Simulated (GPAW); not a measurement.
# LiAg: near-edge structure at the Li K edge

LiAg, cubic, space group Pm3̄m (No. 221); a = 3.168 Å. The absorbing Li atom has eight Ag at 2.74 Å and six Li at 3.17 Å as nearest neighbours. The Li K edge was computed with LDA in GPAW, from dipole transitions into the empty bands. One of the 18 atoms of the repeated cell carries a core hole, and the excited electron sits in the lowest empty state. Each line is drawn as a Gaussian of 0.9 eV full width that widens to 3.5 eV at 25 eV.

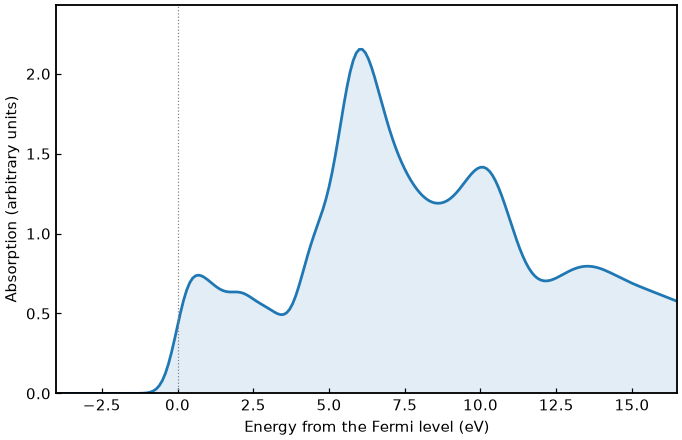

The curve maps the empty p states around the Li atom, as the electron comes from a 1s level. The curve peaks 6.0 eV above the Fermi level; further maxima stand at 0.7 eV, 10.1 eV and 13.5 eV (34 %, 66 % and 37 % of its height). Half of the greatest height is reached at 4.7 eV. The holes repeat every 7.1 Å, close enough that they may still act on each other.

What the underlying runs cost (GPAW, LDA, LiAg, cutoff 500 eV), all on 4 MPI ranks of Arm Neoverse V2, shared host:

| run | atoms | k-mesh | spectrum's k-mesh | empty bands | core hole | wall time |
| --- | --- | --- | --- | --- | --- | --- |
| SCF | 2 | 8×8×8 | – | – | – | 3.8 s |
| core-level spectrum | 18 | 4×4×4 | 5×5×5 | 173 | XCH | 7.1 min |
